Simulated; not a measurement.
# VClO: which magnetic order is lowest

Aim: find out whether VClO carries moments, and which collinear order costs least.

Calculated with an electronic-structure code; PBEsol with U = 3.2 eV on V d; plane-wave spin-polarised DFT, collinear, default PAW files, self-consistent single point.

## (1) The structure

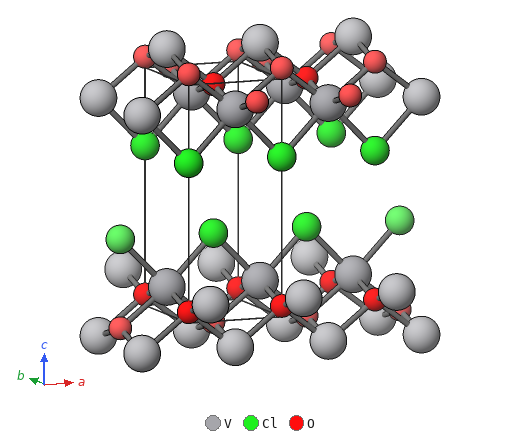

Start, viewed slightly off an axis; vanadium grey, chlorine green, oxygen red. 2×1×1 cells are drawn. Some periodic images of atoms are drawn too.

## (2) Start 1: ferro ++

The density is converged from the given moments; the state reached depends on that start.

All moments start parallel, the simplest order.

input.yaml reads:

```yaml
crystal:
  lattice:
    - [3.3, 0.0, 0.0]
    - [0.0, 3.78, 0.0]
    - [0.0, 0.0, 7.91]
  atoms:
    - { symbol: V, position: [0.0, 0.5, 0.1148], spin: 2.0 }
    - { symbol: V, position: [0.5, 0.0, 0.8852], spin: 2.0 }
    - { symbol: Cl, position: [0.5, 0.5, 0.3279] }
    - { symbol: Cl, position: [0.0, 0.0, 0.6721] }
    - { symbol: O, position: [0.5, 0.5, 0.9542] }
    - { symbol: O, position: [0.0, 0.0, 0.0458] }
magnetization:
  spin_polarized: true
kpoints:
  mp_grid: { grid: [10, 8, 4] }
hamiltonian:
  xc: pbesol
  hubbard: { sites: [{ species: V, l: d, u_eff: 3.2 }] }
scf:
  occupations: { method: fermi_dirac, width: 0.1 }
checkpoint:
  write: ground.run
  compress: false
  write_wavefunctions: false
  write_every: 100000
```

Started as:

```console
$ dft run input.yaml --threads 8 --pin off --max-ram 15360MiB --backend cpu --events-out ev --progress --plain --runs-dir out
```

Numbers of over 12 decimals in the logs are rounded to 6 here.

The program printed:

```text
V: projections on atomic orbitals take those of the free atom [Ne] 3s2 3p6 3d3 4s2, of charge +0.00 (hamiltonian.pseudopotentials.projection_atoms); the dataset's partial waves leave at most 5.8e-7 of an orbital's norm unspanned inside its sphere
Cl: projections on atomic orbitals take those of the free atom [Ne] 3s2 3p5, of charge +0.00 (hamiltonian.pseudopotentials.projection_atoms); the dataset's partial waves leave at most 2.1e-7 of an orbital's norm unspanned inside its sphere
O: projections on atomic orbitals take those of the free atom [He] 2s2 2p4, of charge +0.00 (hamiltonian.pseudopotentials.projection_atoms); the dataset's partial waves leave at most 1.9e-8 of an orbital's norm unspanned inside its sphere
Engine: dft, aarch64-unknown-linux-gnu
Pseudopotentials: kind: paw
Pseudopotential: V, paw, valence charge 13, recommended cutoff 420 eV (normal), V.paw
Pseudopotential: Cl, paw, valence charge 7, recommended cutoff 420 eV (normal), Cl.paw
Pseudopotential: O, paw, valence charge 6, recommended cutoff 420 eV (normal), O.paw
Functional definition: PBEsol
  exchange = pbesol_x
  correlation = pbesol_c
Crystal: 6 atoms, lattice volume = 98.669 Å³
Basis set: ecut = 420 eV, 1957 PW (Γ)
Bands: 34, of which v1, the nominal top of the filled ones, is band 26 counted from 1 (25 counted from 0)
Symmetry: 8 space group operations
Space group: Pmmn (ITA 59), of the structure as read, at distance tolerance 4.6e-5 Å
Magnetic group: BNS 59.405 (UNI 503), of the structure as read, at distance tolerance 4.6e-5 Å
k-points: 90 of 320
Non-local potential: V, projectors of the file, l = 0: 3, l = 1: 2, l = 2: 3, l = 3: 1
Non-local potential: Cl, projectors of the file, l = 0: 2, l = 1: 2, l = 2: 2
Non-local potential: O, projectors of the file, l = 0: 2, l = 1: 2, l = 2: 1
PAW form: soft (Blöchl's): semilocal exchange-correlation on the pseudo side does not see the compensation charge
PAW frozen core: V, regenerated for the run's functional, and the local potential with it (the file was generated under x = pbe(κ = 0.804, μ = 0.219515), c = pbe(β = 0.066725))
PAW frozen core: Cl, regenerated for the run's functional, and the local potential with it (the file was generated under x = pbe(κ = 0.804, μ = 0.219515), c = pbe(β = 0.066725))
PAW frozen core: O, regenerated for the run's functional, and the local potential with it (the file was generated under x = pbe(κ = 0.804, μ = 0.219515), c = pbe(β = 0.066725))
PAW one-centre angular grid: V, 590 points (default); XC on 64 Gauss nodes
PAW one-centre angular grid: Cl, 110 points (default); XC on 64 Gauss nodes
PAW one-centre angular grid: O, 110 points (default); XC on 64 Gauss nodes
Initial density: superposition of atomic densities (chi_scale 0.1, normalization cell, long waves kept (reshape's long-wave potential 0.52 eV rms))
Starting moments: Σ|m| = 4 μB on 2 of 6 sites
Initial wavefunctions: pseudopotential atomic-orbital guess
Functional: x = pbesol(κ = 0.804, μ = 0.123457), c = pbesol(β = 0.046)
SCF iter   1: F=—  HF=-9023.287516 eV  |F-HF|=—  |Δ(HF+E_count)|=         —  Δρ=1.59e-1 (↑1.59e-1 ↓7.51e-2)  dr2=1.50e2  dr2_m=1.89e0  M=4.297 μB ∫|m|=7.015 μB  β_m=1.00  ethr=3.10e-3  ⟨swp⟩=6.3  Hψ=25134  notcnv=0
preconditioner: auto → Kerker (q_TF=auto, 2.452 Å⁻¹)  [metal: Δε(μ)=0.014 eV  Ē_g=8.054 eV  σ=0.100 eV  W_gap=0.03  n_scr=22 (ndim 8)  ℏωp=22.4 eV  f_vac=0.068  D(μ)=2.13/eV (n_scr^D=12)]
spin=Collinear: Kerker preconditioning applied to the charge; magnetization (m = ρ↑ − ρ↓) channel mixes plain (no charge-response kernel on spin).
SCF iter   2: F=—  HF=-9015.309251 eV  |F-HF|=—  |Δ(HF+E_count)|=    7.98e0  Δρ=4.34e-2 (↑4.34e-2 ↓2.61e-2)  dr2=7.78e0  dr2_m=5.34e-1  M=4.000 μB ∫|m|=5.285 μB  β_m=0.30  ethr=3.10e-3  ⟨swp⟩=3.4  Hψ=15513  notcnv=0
SCF iter   3: F=—  HF=-9015.219318 eV  |F-HF|=—  |Δ(HF+E_count)|=   8.99e-2  Δρ=2.96e-2 (↑2.96e-2 ↓1.91e-2)  dr2=5.09e0  dr2_m=2.81e-1  M=4.000 μB ∫|m|=5.242 μB  β_m=1.00  ethr=3.10e-3  ⟨swp⟩=2.3  Hψ=10131  notcnv=0  defer=239
SCF iter   4: F=—  HF=-9014.980974 eV  |F-HF|=—  |Δ(HF+E_count)|=   2.38e-1  Δρ=1.36e-2 (↑1.36e-2 ↓9.62e-3)  dr2=1.49e0  dr2_m=1.63e-2  M=4.000 μB ∫|m|=5.063 μB  β_m=0.30  ethr=3.10e-3  ⟨swp⟩=2.5  Hψ=11731  notcnv=0  defer=239
SCF iter   5: F=—  HF=-9014.873002 eV  |F-HF|=—  |Δ(HF+E_count)|=   1.08e-1  Δρ=1.27e-2 (↑1.27e-2 ↓8.28e-3)  dr2=4.71e-1  dr2_m=4.01e-2  M=4.000 μB ∫|m|=4.791 μB  β_m=0.30  ethr=2.87e-3  ⟨swp⟩=3.0  Hψ=10878  notcnv=0  defer=304
Mixer restart at iter 5: flushing history
spin-set hold released at iteration 5 (site moments contracting): the magnetisation degrees of freedom join the quasi-Newton model from the next iteration; the mixer history was flushed
SCF iter   6: F=—  HF=-9015.025096 eV  |F-HF|=—  |Δ(HF+E_count)|=   1.52e-1  Δρ=1.26e-2 (↑1.26e-2 ↓5.54e-3)  dr2=3.13e-1  dr2_m=4.53e-2  M=4.000 μB ∫|m|=4.705 μB  β_m=0.65  ethr=9.05e-4  ⟨swp⟩=2.1  Hψ=7256  notcnv=0  defer=304
SCF iter   7: F=—  HF=-9015.516768 eV  |F-HF|=—  |Δ(HF+E_count)|=   4.92e-1  Δρ=9.75e-3 (↑9.75e-3 ↓2.70e-3)  dr2=1.62e-1  dr2_m=2.50e-2  M=4.000 μB ∫|m|=4.403 μB  β_m=0.64  ethr=6.03e-4  ⟨swp⟩=2.6  Hψ=9206  notcnv=0  defer=304
SCF iter   8: F=—  HF=-9015.600680 eV  |F-HF|=—  |Δ(HF+E_count)|=   8.39e-2  Δρ=4.92e-3 (↑4.92e-3 ↓3.69e-3)  dr2=7.80e-2  dr2_m=4.87e-3  M=4.000 μB ∫|m|=4.213 μB  β_m=0.72  ethr=3.12e-4  ⟨swp⟩=2.8  Hψ=11707  notcnv=0  defer=306
SCF iter   9: F=—  HF=-9015.609648 eV  |F-HF|=—  |Δ(HF+E_count)|=   8.97e-3  Δρ=2.23e-3 (↑2.23e-3 ↓1.20e-3)  dr2=4.01e-2  dr2_m=1.29e-3  M=4.000 μB ∫|m|=4.214 μB  β_m=0.86  ethr=1.50e-4  ⟨swp⟩=2.2  Hψ=9065  notcnv=0  defer=186
[...]
SCF iter  16: F=-9015.607832 eV  HF=-9015.607832 eV  |F-HF|=4.70e-9  |Δ(HF+E_count)|=   1.53e-7  Δρ=2.65e-6 (↑2.65e-6 ↓1.88e-6)  dr2=2.84e-8  dr2_m=3.79e-10  M=4.000 μB ∫|m|=4.192 μB  ethr=1.92e-10  ⟨swp⟩=6.1  Hψ=18227  notcnv=0
SCF 1 converged in 16 iterations: F = -9015.607832 eV  dr2 = 2.84e-8
  greatest PAW one-centre occupation: 1.000 electrons in one spin orbital (limit 2), on the V atom at site 1 (counted from 0), in its partial waves of l = 0
Symmetry: 4 space group operations
k-points: 110 of 320
Initial density: read from a saved state, or passed on in memory by an earlier SCF of this step, an earlier step, the calling program or the single point that the run made first
Starting moments: Σ|m| = 4 μB on 2 of 6 sites; this step starts from the density that it was given
Initial wavefunctions: those read from a saved state, or passed on in memory by an earlier step or the calling program
iter 1 solved again at ethr=5.41e-11 eV; its pass at ethr=1.92e-6 eV (dr2=2.81e-8 eV) is discarded
SCF iter   1: F=—  HF=-9015.607832 eV  |F-HF|=—  |Δ(HF+E_count)|=         —  Δρ=2.72e-6 (↑2.72e-6 ↓1.92e-6)  dr2=2.83e-8  dr2_m=4.14e-10  M=4.000 μB ∫|m|=4.192 μB  ethr=5.41e-11  ⟨swp⟩=1.0  Hψ=34405  notcnv=0
preconditioner: auto → Resta (q_TF=auto, 2.452 Å⁻¹)  ε∞=6.2  [insulator: Δε(μ)=1.410 eV  Ē_g=9.829 eV  σ=0.100 eV  W_gap=1.00  n_scr=22 (ndim 8)  ℏωp=22.4 eV  f_vac=0.111  D(μ)=0.00/eV (n_scr^D=0)  ε∞_Penn≈6.2]
spin=Collinear: Resta preconditioning applied to the charge; magnetization (m = ρ↑ − ρ↓) channel mixes plain (no charge-response kernel on spin).
SCF iter   2: F=—  HF=-9015.607832 eV  |F-HF|=—  |Δ(HF+E_count)|=   3.47e-7  Δρ=2.70e-5 (↑2.70e-5 ↓2.40e-5)  dr2=1.83e-6  dr2_m=5.48e-8  M=4.000 μB ∫|m|=4.192 μB  ethr=1.92e-6  ⟨swp⟩=1.0  Hψ=23723  notcnv=0
SCF iter   3: F=-9015.607832 eV  HF=-9015.607832 eV  |F-HF|=3.37e-9  |Δ(HF+E_count)|=   4.11e-7  Δρ=2.05e-6 (↑2.05e-6 ↓1.72e-6)  dr2=3.55e-9  dr2_m=1.68e-9  M=4.000 μB ∫|m|=4.192 μB  ethr=1.92e-10  ⟨swp⟩=1.0  Hψ=15840  notcnv=0
an SCF along what the orbitals of the run's state read of its open shells (or to have them read: on a GPU, or by another smearing), with 4 of the crystal's symmetry operations given up (110 k-points in place of 90), reached no lower state that the run goes on to. This is no proof of a minimum
k-points: 90 of 320 (time reversal used)
iter 1 solved again at ethr=5.41e-11 eV; its pass at ethr=1.92e-6 eV (dr2=2.81e-8 eV) is discarded
SCF iter   1: F=—  HF=-9015.607832 eV  |F-HF|=—  |Δ(HF+E_count)|=         —  Δρ=2.72e-6 (↑2.72e-6 ↓1.92e-6)  dr2=2.83e-8  dr2_m=4.14e-10  M=4.000 μB ∫|m|=4.192 μB  ethr=5.41e-11  ⟨swp⟩=1.0  Hψ=28141  notcnv=0
spin=Collinear: Resta preconditioning applied to the charge; magnetization (m = ρ↑ − ρ↓) channel mixes plain (no charge-response kernel on spin).
SCF iter   2: F=—  HF=-9015.607833 eV  |F-HF|=—  |Δ(HF+E_count)|=   9.46e-7  Δρ=4.74e-5 (↑4.74e-5 ↓3.77e-5)  dr2=7.21e-6  dr2_m=6.23e-8  M=4.000 μB ∫|m|=4.192 μB  ethr=1.92e-6  ⟨swp⟩=1.0  Hψ=19431  notcnv=0
SCF iter   3: F=—  HF=-9015.607832 eV  |F-HF|=—  |Δ(HF+E_count)|=   9.85e-7  Δρ=5.64e-6 (↑5.64e-6 ↓4.53e-6)  dr2=1.79e-7  dr2_m=2.98e-9  M=4.000 μB ∫|m|=4.192 μB  ethr=1.57e-8  ⟨swp⟩=1.0  Hψ=12960  notcnv=0
SCF iter   4: F=-9015.607832 eV  HF=-9015.607832 eV  |F-HF|=3.00e-9  |Δ(HF+E_count)|=   5.61e-8  Δρ=1.12e-6 (↑1.12e-6 ↓8.45e-7)  dr2=3.39e-9  dr2_m=4.78e-11  M=4.000 μB ∫|m|=4.192 μB  ethr=1.92e-10  ⟨swp⟩=1.0  Hψ=12960  notcnv=0
an SCF along what the orbitals of the run's state read of its open shells (or to have them read: on a GPU, or by another smearing), with 4 of the crystal's symmetry operations given up, reached no lower state that the run goes on to. This is no proof of a minimum
SCF converged after 16 iterations
Magnetization: 4.0000 μB (28.0000 up, 24.0000 down)
Absolute magnetization: 4.1920 μB (∫|ρ↑−ρ↓|, with the PAW one-centre terms)
Spin contamination: 0.0265 ħ² per cell (⟨S²⟩ above its minimum at these occupations)
Per-site moments (μB) at R_I (Å): [(1.531020, 0.811482), (1.531020, 0.811482), (-0.011897, 0.972995), (-0.011897, 0.972995), (-0.016453, 0.811482), (-0.016453, 0.811482)]
Free energy (F): -9015.607832 eV
Harris-Foulkes:  -9015.607832 eV  (|F-HF|=4.70e-9)
Internal energy: -9015.607536 eV  (E = F + TS)
E sigma→0 (E₀):  -9015.607684 eV
Entropy (-TS):   -0.000296 eV (-0.049 meV/atom)
Fermi energy:    7.077567 eV
--- Per-component energies (eV) ---
  E_band       = -598.974712
  E_kinetic    = 1339.404620
  E_local      = -6484.151152  (includes V_loc(G=0)·N_el)
  E_nonlocal   = 68.423871
  E_hartree    = 2848.008768
  E_xc         = -614.125925
  E_vxc        = -756.090157  (∫ρ·V_xc dr)
  E_hubbard    = 3.468479  (on-site DFT+U / exact-exchange correction)
  E_vhub       = -3.681337  (the Hubbard potential's part of the band-sum identity)
  E_paw        = -3761.300351  (= ΣΔE_a)
  E_vpaw       = -458.899794  (= ΣTr[D̂ρ^β])
  E_aug_tail   = 0.005706  (compensation charges beyond the density's cutoff)
  E_ewald      = -2415.868349
  E_core_change = 0.526798  (= ΣΔE_core)
  E_smearing   = -0.000296  (= −TS)
  E_closure    = 0.000000  (closes the sum)
  Σ components = -9015.607832   (vs F -9015.607832, Δ=0.00e0)
Occupation matrices written to <dir>
```

Run time: 36 s. Hardware: 8 threads of Arm Neoverse V2, shared host; peak memory 2.1 GiB.

Site moment by atom:

```tsv
atom	site moment (μB)
V1	1.53
V2	1.53
Cl3	-0.01
Cl4	-0.01
O5	-0.02
O6	-0.02
```

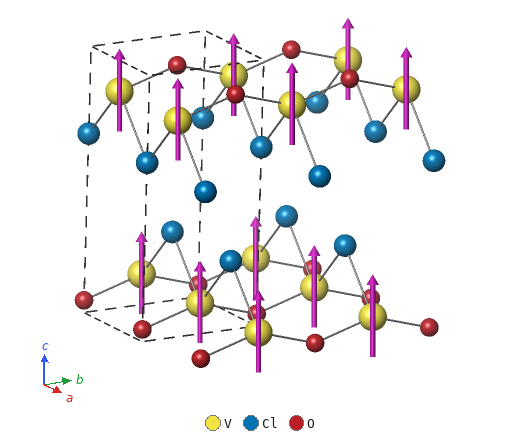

Site moment as arrows, the longest 1.53 μB. Up and down stand for the sign. Arrows give size and sign along the axis of quantisation, drawn up and down the page. 2×2×1 cells are drawn. Some periodic images of atoms are drawn too.

The run ends ferromagnetic, with moments up to 1.53 μB.

## (3) Run 2 (antiferro q=(1/2,1/2,0) +−+−)

Wavevectors q are in fractions of the reciprocal vectors of the first cell as typed.

Opposed moments come next.

The shells start from the occupation matrices of the lowest run so far, in the hope that the orders share one orbital state.

The cell is doubled to 12 atoms to hold this order.

input.yaml reads:

```yaml
crystal:
  lattice:
    - [6.6, 0.0, 0.0]
    - [3.3, 3.78, 0.0]
    - [0.0, 0.0, 7.91]
  atoms:
    - { symbol: V, position: [0.75, 0.5, 0.1148], spin: 2.0 }
    - { symbol: V, position: [0.25, 0.5, 0.1148], spin: -2.0 }
    - { symbol: V, position: [0.25, 0.0, 0.8852], spin: 2.0 }
    - { symbol: V, position: [0.75, 0.0, 0.8852], spin: -2.0 }
    - { symbol: Cl, position: [0.0, 0.5, 0.3279] }
    - { symbol: Cl, position: [0.5, 0.5, 0.3279] }
    - { symbol: Cl, position: [0.0, 0.0, 0.6721] }
    - { symbol: Cl, position: [0.5, 0.0, 0.6721] }
    - { symbol: O, position: [0.0, 0.5, 0.9542] }
    - { symbol: O, position: [0.5, 0.5, 0.9542] }
    - { symbol: O, position: [0.0, 0.0, 0.0458] }
    - { symbol: O, position: [0.5, 0.0, 0.0458] }
magnetization:
  spin_polarized: true
kpoints:
  mp_grid: { grid: [6, 8, 4] }
hamiltonian:
  xc: pbesol
  hubbard:
    occupation_matrices:
      a0_more:
        matrix:
          - [0.9194, 0.0, 0.0, -0.2144, 0.0]
          - [0.0, 0.274, 0.0, 0.0, 0.0]
          - [0.0, 0.0, 0.1415, 0.0, 0.0]
          - [-0.2144, 0.0, 0.0, 0.3338, 0.0]
          - [0.0, 0.0, 0.0, 0.0, 0.9915]
      a0_less:
        matrix:
          - [0.0919, 0.0, 0.0, 0.0572, 0.0]
          - [0.0, 0.206, 0.0, 0.0, 0.0]
          - [0.0, 0.0, 0.1023, 0.0, 0.0]
          - [0.0572, 0.0, 0.0, 0.1858, 0.0]
          - [0.0, 0.0, 0.0, 0.0, 0.0722]
      a1_more:
        matrix:
          - [0.9194, 0.0, 0.0, -0.2144, 0.0]
          - [0.0, 0.274, 0.0, 0.0, 0.0]
          - [0.0, 0.0, 0.1415, 0.0, 0.0]
          - [-0.2144, 0.0, 0.0, 0.3338, 0.0]
          - [0.0, 0.0, 0.0, 0.0, 0.9915]
      a1_less:
        matrix:
          - [0.0919, 0.0, 0.0, 0.0572, 0.0]
          - [0.0, 0.206, 0.0, 0.0, 0.0]
          - [0.0, 0.0, 0.1023, 0.0, 0.0]
          - [0.0572, 0.0, 0.0, 0.1858, 0.0]
          - [0.0, 0.0, 0.0, 0.0, 0.0722]
    sites:
      - { site: 0, l: d, u_eff: 3.2, starting_ns: [{ spin: up, occupation_matrix: a0_more }, { spin: down, occupation_matrix: a0_less }] }
      - { site: 1, l: d, u_eff: 3.2, starting_ns: [{ spin: up, occupation_matrix: a0_less }, { spin: down, occupation_matrix: a0_more }] }
      - { site: 2, l: d, u_eff: 3.2, starting_ns: [{ spin: up, occupation_matrix: a1_more }, { spin: down, occupation_matrix: a1_less }] }
      - { site: 3, l: d, u_eff: 3.2, starting_ns: [{ spin: up, occupation_matrix: a1_less }, { spin: down, occupation_matrix: a1_more }] }
scf:
  occupations: { method: fermi_dirac, width: 0.1 }
  lower_state_search: "off"
checkpoint:
  write: ground.run
  compress: false
  write_wavefunctions: false
  write_every: 100000
```

The program printed:

```text
[...]
Crystal: 12 atoms, lattice volume = 197.339 Å³
Basis set: ecut = 420 eV, 3881 PW (Γ)
Bands: 68, of which v1, the nominal top of the filled ones, is band 52 counted from 1 (51 counted from 0)
Symmetry: 4 space group operations
[...]
k-points: 78 of 192
[...]
Starting moments: Σ|m| = 8 μB on 4 of 12 sites
Starting magnetic order: antiferromagnet; a translation exchanges its spin sublattices: spin-degenerate at every k-point
[...]
the translation (0.5, 0, 0) carries every atom to within crystal.symmetry.tolerance of an atom of its element with the starting moment reversed, but both spin channels are solved: the dense FFT box has an odd point count along it
SCF iter   1: F=—  HF=-18045.409490 eV  |F-HF|=—  |Δ(HF+E_count)|=         —  Δρ=1.09e-1 (↑1.09e-1 ↓1.09e-1)  dr2=2.44e2  dr2_m=1.76e0  M=-0.000 μB ∫|m|=10.641 μB  β_m=1.00  ethr=3.10e-3  ⟨swp⟩=6.5  Hψ=40909  notcnv=0
[...]
SCF iter  16: F=-18031.260271 eV  HF=-18031.260271 eV  |F-HF|=2.41e-9  |Δ(HF+E_count)|=   1.38e-7  Δρ=6.20e-7 (↑6.20e-7 ↓6.13e-7)  dr2=4.55e-9  dr2_m=1.25e-10  M=0.000 μB ∫|m|=8.324 μB  ethr=9.62e-11  ⟨swp⟩=9.3  Hψ=31433  notcnv=0
SCF 1 converged in 16 iterations: F = -18031.260271 eV  dr2 = 4.55e-9
[...]
SCF converged after 16 iterations
Magnetization: 0.0000 μB (52.0000 up, 52.0000 down)
Absolute magnetization: 8.3269 μB (∫|ρ↑−ρ↓|, with the PAW one-centre terms)
[...]
Per-site moments (μB) at R_I (Å): [(1.510156, 0.811482), (-1.510155, 0.811482), (1.510156, 0.811482), (-1.510155, 0.811482), (-9.307937245488261e-9, 0.972995), (-9.30793703897765e-9, 0.972995), (-9.30793708190884e-9, 0.972995), (-9.307937027885009e-9, 0.972995), (-9.234822928310582e-9, 0.811482), (-9.23482296620845e-9, 0.811482), (-9.234822838931798e-9, 0.811482), (-9.234822997345382e-9, 0.811482)]
Free energy (F): -18031.260271 eV
[...]
Internal energy: -18031.260173 eV  (E = F + TS)
E sigma→0 (E₀):  -18031.260222 eV
Entropy (-TS):   -0.000098 eV (-0.008 meV/atom)
Fermi energy:    7.087537 eV
[...]
--- Specified on-site occupations, and those of the state reported ---
  electrons in the specified blocks: 13.2736 specified, 13.2757 found
  site 3 (l=d) ↓: largest change of an orbital's occupation 0.0109; electrons 2.6602 specified, 2.6477 found; spectral distance 0.0068
[...]
site 0 (l=d) ↑: largest change of an orbital's occupation 0.0109; electrons 2.6602 specified, 2.6477 found; spectral distance 0.0068
[...]
Occupation matrices written to <dir>
```

It took 24 s on 8 threads; peak memory 2.2 GiB; 3.1 min of CPU time.

Site moment by atom:

```tsv
atom	site moment (μB)
V1	1.51
V2	-1.51
V3	1.51
V4	-1.51
Cl5	0.00
Cl6	0.00
Cl7	0.00
Cl8	0.00
O9	0.00
O10	0.00
O11	0.00
O12	0.00
```

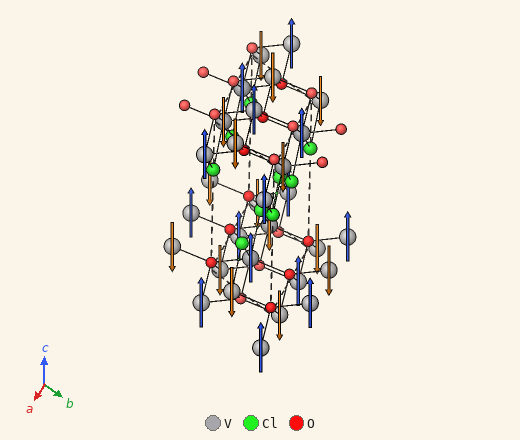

Site moment as arrows, the longest 1.51 μB. Up and down stand for the sign. Arrows give size and sign along the axis of quantisation, drawn up and down the page. The two directions have two colours. Some periodic images of atoms are drawn too.

The run ends antiferromagnetic, with moments up to 1.51 μB, 3.72 meV an atom below the first run in free energy.

(Continued in part 2 of 2.)

[Logs and program files are shortened in this print: banners, set-up blocks, solver, clock and traceback lines can be left out without a mark of their own.]

[Logs are printed without paths, hosts, clocks, repeated set-up lines and the standing remarks that a program may print on its own settings, such as how far it seeks lower states.]

[Hosts, paths, dates, database ids (printed as entryN), source tags and the programs' standing remarks are cut or masked in the printed files.]

[Where a cell is said to come from a database of computed structures, the database is the Materials Project.]
